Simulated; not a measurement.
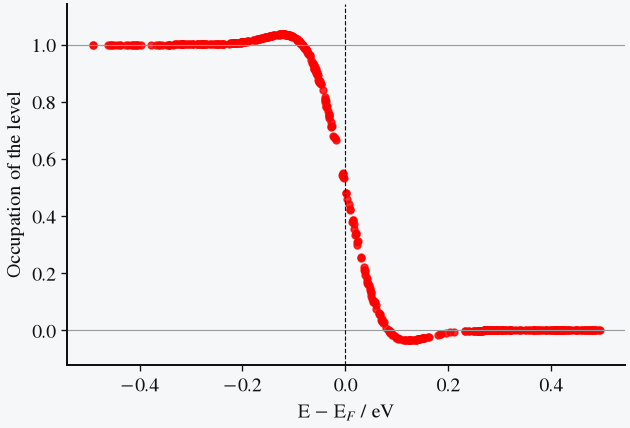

Occupations of the one-electron levels of the k mesh against their energy, from a run on CoO, space group R-3m, 2 atoms in the cell, with the program.

Name the smearing function and its width.

Methfessel-Paxton smearing with a width of 0.1 eV. The occupations overshoot on both sides, up to 1.035 below the Fermi level and down to −0.035 above it; for the first-order scheme these extremes (±0.035) lie 1.22 widths, here 0.12 eV, from the Fermi level.

Cost: the run behind this (2 atoms in its input) took 6.2 min of wall time on one thread of Arm Neoverse V2. The host was shared, so the time is rough. The program was a development build.
